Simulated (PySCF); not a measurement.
# C2H2: a look at the electrons

Aim: take C2H2 and compute its lowest excited states, pull one bond apart with RHF, UHF and CASSCF and see where an electron leaves and enters.

The runs use PySCF 2.14.0; levels as typed in each script, gas phase, geometry from GFN2-xTB.

## (1) The starting structure

SMILES `C#C`, 4 atoms, charge 0, spin multiplicity 1.

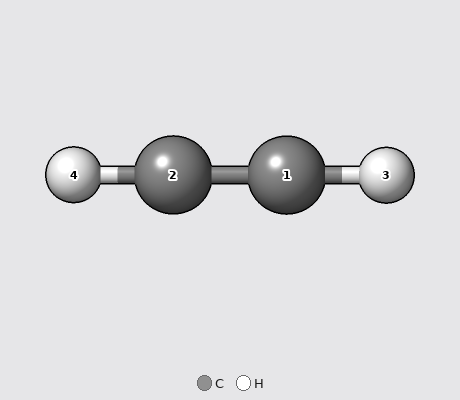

The structure; carbon grey, hydrogen white; atoms are numbered from 1 in the order of the file.

Geometry (Å):

```xyz
4
charge 0, multiplicity 1
C    -0.5969    0.0000    0.0000
C     0.5969    0.0000    0.0000
H    -1.6466    0.0000    0.0000
H     1.6466    0.0000    0.0000
```

## (2) Excited states (BHandHLYP/def2-svpd)

File input.py:

```python
import numpy as np
from pyscf import gto, scf, dft, tdscf
from pyscf.scf import atom_ks, atom_hf
from scipy.linalg import block_diag

def solve(mol, dm0=None, hcore=None):
    mf = (dft.UKS if mol.spin else dft.RKS)(mol, xc='bhandhlyp')
    mf.grids.level = 3
    mf = mf.density_fit(auxbasis='def2-universal-jkfit')
    mf.conv_tol, mf.max_cycle = 1e-8, 80
    if hcore is not None:
        mf.get_hcore = lambda *args: hcore
    mf.kernel(dm0)
    if not mf.converged:
        mf = mf.newton().run(mf.mo_coeff, mf.mo_occ, max_cycle=30)
    assert mf.converged, 'SCF not converged'
    return mf

mol = gto.M(atom='''
C     -0.59688     0.00001     0.00000
C      0.59688    -0.00001     0.00000
H     -1.64660    -0.00001     0.00000
H      1.64660     0.00001     0.00000
''', basis='def2-svpd', charge=0, spin=0, verbose=4)
mf = solve(mol)
td = mf.TDDFT()
td.nstates, td.singlet, td.conv_tol = 4, False, 1e-5
td.kernel()
td.analyze()
x, y = np.array([p[0] for p in td.xy]), np.array([p[1] + 0 * p[0] for p in td.xy])
f, mu = np.zeros(len(td.e)), np.zeros((len(td.e), 3))
nto = [td.get_nto(state=i + 1, verbose=4) for i in range(len(td.e))]
# spherically averaged free atoms, for the promolecule
atm = atom_ks.get_atm_nrks(mol, xc='bhandhlyp')
pro = block_diag(*[(atm[a[0]][2] * atm[a[0]][3]) @ atm[a[0]][2].T for a in mol._atom])
np.savez('result.npz', e=td.e, f=f, ok=td.converged, w=[n[0] for n in nto], nto=[n[1] for n in nto], x=x, y=y, c=mf.mo_coeff, occ=mf.mo_occ, eps=mf.mo_energy, pro=pro, mu=mu)
```

The run is started by

```sh
$ OMP_NUM_THREADS=1 python input.py
```

The program printed:

```text
[ENV] PYSCF_TMPDIR <dir>
[ENV] PYSCF_MAX_MEMORY 1375
[INPUT] verbose = 4
[INPUT] num. atoms = 4
[INPUT] num. electrons = 14
[INPUT] charge = 0
[INPUT] spin (= nelec alpha-beta = 2S) = 0
[INPUT] symmetry False subgroup None
[INPUT] Mole.unit = angstrom
[INPUT] Symbol           X                Y                Z      unit          X                Y                Z       unit  Magmom
[INPUT]  1 C     -0.596880000000   0.000010000000   0.000000000000 AA   -1.127939729230   0.000018897261   0.000000000000 Bohr   0.0
[INPUT]  2 C      0.596880000000  -0.000010000000   0.000000000000 AA    1.127939729230  -0.000018897261   0.000000000000 Bohr   0.0
[INPUT]  3 H     -1.646600000000  -0.000010000000   0.000000000000 AA   -3.111623036709  -0.000018897261   0.000000000000 Bohr   0.0
[INPUT]  4 H      1.646600000000   0.000010000000   0.000000000000 AA    3.111623036709   0.000018897261   0.000000000000 Bohr   0.0

nuclear repulsion = 24.9988206025179
number of shells = 24
number of NR pGTOs = 80
number of NR cGTOs = 56
basis = def2-svpd
ecp = {}

******** <class 'pyscf.df.df_jk.DFRKS'> ********
method = DFRKS
initial guess = minao
damping factor = 0
level_shift factor = 0
DIIS = <class 'pyscf.scf.diis.CDIIS'>
diis_start_cycle = 1
diis_space = 8
diis_damp = 0
SCF conv_tol = 1e-08
SCF conv_tol_grad = None
SCF max_cycles = 80
direct_scf = False
XC library pyscf.dft.libxc version 7.0.0
    S. Lehtola, C. Steigemann, M. J.T. Oliveira, and M. A.L. Marques.,  SoftwareX 7, 1–5 (2018)
XC functionals = bhandhlyp
    A. D. Becke.,  J. Chem. Phys. 98, 1372 (1993)
    Defined through Gaussian implementation.
radial grids:
    Treutler-Ahlrichs [JCP 102, 346 (1995); DOI:10.1063/1.469408] (M4) radial grids

becke partition: Becke, JCP 88, 2547 (1988); DOI:10.1063/1.454033
pruning grids: <function nwchem_prune at 0x7fd3d5581f80>
grids dens level: 3
symmetrized grids: False
atomic radii adjust function: <function treutler_atomic_radii_adjust at 0x7fd3d5582480>
small_rho_cutoff = 0
Set gradient conv threshold to 0.0001
Initial guess from minao.
tot grids = 47856
******** <class 'pyscf.df.df.DF'> ********
auxbasis = def2-universal-jkfit
init E= -77.350740461411
  HOMO = -0.345878893069049  LUMO = 0.00200456473141569  gap/eV = 9.46639
cycle= 1 E= -77.206328963833  delta_E= 0.144  |g|= 0.231  |ddm|= 5.98
  HOMO = -0.316030257778297  LUMO = 0.0621038289006588  gap/eV = 10.28955
cycle= 2 E= -77.2179167980082  delta_E= -0.0116  |g|= 0.121  |ddm|= 1.48
  HOMO = -0.356937135198591  LUMO = 0.0584492110382842  gap/eV = 11.30324
cycle= 3 E= -77.2218831345655  delta_E= -0.00397  |g|= 0.0166  |ddm|= 0.262
  HOMO = -0.351048783515046  LUMO = 0.0592316703843965  gap/eV = 11.16430
cycle= 4 E= -77.2219709231919  delta_E= -8.78e-05  |g|= 0.00166  |ddm|= 0.0977
  HOMO = -0.351517102517914  LUMO = 0.0591420680670955  gap/eV = 11.17461
cycle= 5 E= -77.2219718240088  delta_E= -9.01e-07  |g|= 9.01e-05  |ddm|= 0.0191
  HOMO = -0.351493092266243  LUMO = 0.0591431760108145  gap/eV = 11.17398
cycle= 6 E= -77.2219718277685  delta_E= -3.76e-09  |g|= 1.42e-05  |ddm|= 0.000437
  HOMO = -0.351495287956222  LUMO = 0.0591427308321917  gap/eV = 11.17403
Extra cycle  E= -77.2219718278616  delta_E= -9.31e-11  |g|= 4.42e-06  |ddm|= 4.57e-05
converged SCF energy = -77.2219718278616

******** <class 'pyscf.tdscf.rks.TDDFT'> for <class 'pyscf.df.df_jk.DFRKS'> ********
nstates = 4 triplet
deg_eia_thresh = 1.000e-03
wfnsym = None
conv_tol = 1e-05
eigh lindep = 1e-12
eigh level_shift = 0
eigh max_cycle = 100

Excitation energies (eV)
[4.69183947 5.61346821 5.61346942 6.62219981]

** Triplet excitation energies and oscillator strengths **
Excited State   1:      4.69184 eV    264.25 nm  f=0.0000
       6 -> 9         0.49132
       6 -> 18       -0.13970
       7 -> 10        0.49132
       7 -> 19       -0.13970
Excited State   2:      5.61347 eV    220.87 nm  f=0.0000
       6 -> 10        0.49074
       6 -> 19       -0.11602
       7 -> 9         0.49074
       7 -> 18       -0.11602
Excited State   3:      5.61347 eV    220.87 nm  f=0.0000
       6 -> 9        -0.49074
       6 -> 18        0.11602
       7 -> 10        0.49074
       7 -> 19       -0.11602
Excited State   4:      6.62220 eV    187.23 nm  f=0.0000
       6 -> 10        0.49274
       7 -> 9        -0.49274

** Transition electric dipole moments (AU) **
state          X           Y           Z        Dip. S.      Osc.
  1         0.0000      0.0000      0.0000      0.0000      0.0000
  2         0.0000      0.0000      0.0000      0.0000      0.0000
  3         0.0000      0.0000      0.0000      0.0000      0.0000
  4         0.0000      0.0000      0.0000      0.0000      0.0000

** Transition velocity dipole moments (imaginary part, AU) **
state          X           Y           Z        Dip. S.      Osc.
  1        -0.0000     -0.0000     -0.0000      0.0000      0.0000
  2        -0.0000     -0.0000     -0.0000      0.0000      0.0000
  3        -0.0000     -0.0000     -0.0000      0.0000      0.0000
  4        -0.0000     -0.0000     -0.0000      0.0000      0.0000

** Transition magnetic dipole moments (imaginary part, AU) **
state          X           Y           Z
  1        -0.0000     -0.0000     -0.0000
  2        -0.0000     -0.0000     -0.0000
  3        -0.0000     -0.0000     -0.0000
  4        -0.0000     -0.0000     -0.0000
State 1: 4.69184 eV  NTO largest component 0.4954440256364211
    occ-NTO: 1.000000 (MO #6)
    vir-NTO: 0.955730 (MO #9)
State 2: 5.61347 eV  NTO largest component 0.4992635262028775
    occ-NTO: 1.000000 (MO #7)
    vir-NTO: 0.969118 (MO #9)
State 3: 5.61347 eV  NTO largest component 0.4992635284370022
    occ-NTO: 1.000000 (MO #7)
    vir-NTO: 0.969118 (MO #10)
State 4: 6.6222 eV  NTO largest component 0.5000000043063184
    occ-NTO: 1.000000 (MO #6)
    vir-NTO: 0.982354 (MO #10)
Spherically averaged atomic KS for {'C', 'H'}

******** <class 'pyscf.scf.atom_ks.AtomSphAverageRKS'> ********
method = AtomSphAverageRKS
initial guess = vsap
damping factor = 0
level_shift factor = 0
diis_start_cycle = 1
diis_space = 12
SCF conv_tol = 1e-09
SCF conv_tol_grad = None
SCF max_cycles = 50
direct_scf = True
direct_scf_tol = 1e-13
XC library pyscf.dft.libxc version 7.0.0
    S. Lehtola, C. Steigemann, M. J.T. Oliveira, and M. A.L. Marques.,  SoftwareX 7, 1–5 (2018)
XC functionals = bhandhlyp
    A. D. Becke.,  J. Chem. Phys. 98, 1372 (1993)
    Defined through Gaussian implementation.
radial grids:
    Treutler-Ahlrichs [JCP 102, 346 (1995); DOI:10.1063/1.469408] (M4) radial grids

becke partition: Becke, JCP 88, 2547 (1988); DOI:10.1063/1.454033
pruning grids: <function nwchem_prune at 0x7fd3d5581f80>
grids dens level: 3
symmetrized grids: False
atomic radii adjust function: <function treutler_atomic_radii_adjust at 0x7fd3d5582480>
User specified grid scheme (100, 434)
small_rho_cutoff = 0
Set gradient conv threshold to 3.16228e-05
tot grids = 24752
init E= -12.5802052122593
cycle= 1 E= -12.598667719632  delta_E= -0.0185  |g|=    0  |ddm|= 0.455
cycle= 2 E= -12.6015366816474  delta_E= -0.00287  |g|=    0  |ddm|= 0.188
cycle= 3 E= -12.6021721513679  delta_E= -0.000635  |g|=    0  |ddm|= 0.0883
cycle= 4 E= -12.6023173256021  delta_E= -0.000145  |g|=    0  |ddm|= 0.0424
cycle= 5 E= -12.6023509818522  delta_E= -3.37e-05  |g|=    0  |ddm|= 0.0204
cycle= 6 E= -12.6023587574551  delta_E= -7.78e-06  |g|=    0  |ddm|= 0.00981
cycle= 7 E= -12.6023605577069  delta_E= -1.8e-06  |g|=    0  |ddm|= 0.00472
cycle= 8 E= -12.6023609741078  delta_E= -4.16e-07  |g|=    0  |ddm|= 0.00227
cycle= 9 E= -12.6023610704677  delta_E= -9.64e-08  |g|=    0  |ddm|= 0.00109
cycle= 10 E= -12.6023610927615  delta_E= -2.23e-08  |g|=    0  |ddm|= 0.000525
cycle= 11 E= -12.6023610979199  delta_E= -5.16e-09  |g|=    0  |ddm|= 0.000253
cycle= 12 E= -12.6023610994373  delta_E= -1.52e-09  |g|=    0  |ddm|= 6.97e-05
cycle= 13 E= -12.6023610994694  delta_E= -3.21e-11  |g|=    0  |ddm|= 8.63e-06
Extra cycle  E= -12.6023610994719  delta_E= -2.49e-12  |g|=    0  |ddm|= 5.55e-06
Atomic HF for atom  C  converged. SCF energy = -12.6023610994719

******** <class 'pyscf.scf.atom_ks.AtomSphAverageRKS'> ********
method = AtomSphAverageRKS
initial guess = vsap
damping factor = 0
level_shift factor = 0
diis_start_cycle = 1
diis_space = 12
SCF conv_tol = 1e-09
SCF conv_tol_grad = None
SCF max_cycles = 50
direct_scf = True
direct_scf_tol = 1e-13
XC library pyscf.dft.libxc version 7.0.0
    S. Lehtola, C. Steigemann, M. J.T. Oliveira, and M. A.L. Marques.,  SoftwareX 7, 1–5 (2018)
XC functionals = bhandhlyp
    A. D. Becke.,  J. Chem. Phys. 98, 1372 (1993)
    Defined through Gaussian implementation.
radial grids:
    Treutler-Ahlrichs [JCP 102, 346 (1995); DOI:10.1063/1.469408] (M4) radial grids

becke partition: Becke, JCP 88, 2547 (1988); DOI:10.1063/1.454033
pruning grids: <function nwchem_prune at 0x7fd3d5581f80>
grids dens level: 3
symmetrized grids: False
atomic radii adjust function: <function treutler_atomic_radii_adjust at 0x7fd3d5582480>
User specified grid scheme (100, 434)
small_rho_cutoff = 0
Set gradient conv threshold to 3.16228e-05
tot grids = 26240
init E= 24.5915224851058
cycle= 1 E= 24.5861661532017  delta_E= -0.00536  |g|=    0  |ddm|= 0.171
cycle= 2 E= 24.5861622259564  delta_E= -3.93e-06  |g|=    0  |ddm|= 0.00457
cycle= 3 E= 24.5861622215109  delta_E= -4.45e-09  |g|=    0  |ddm|= 0.000154
cycle= 4 E= 24.586162221507  delta_E= -3.83e-12  |g|=    0  |ddm|= 2.58e-06
Extra cycle  E= 24.5861622215059  delta_E= -1.17e-12  |g|=    0  |ddm|= 2.49e-06
Atomic HF for atom  H  converged. SCF energy = 24.5861622215059
```

Wall time 15 s (1 thread of Intel Xeon Platinum 8488C (Sapphire Rapids), shared host); peak memory 0.3 GiB.

The free atoms at the end serve only for the promolecule density; their printed energies are not used.

## (3) What the saved matrices give

Full linear response triplet states:

```tsv
state	energy (eV)	leading pair's weight
T1	4.69	0.49
T2	5.61	0.50
T3	5.61	0.50
T4	6.62	0.50
```

(Continued in part 2 of 3.)
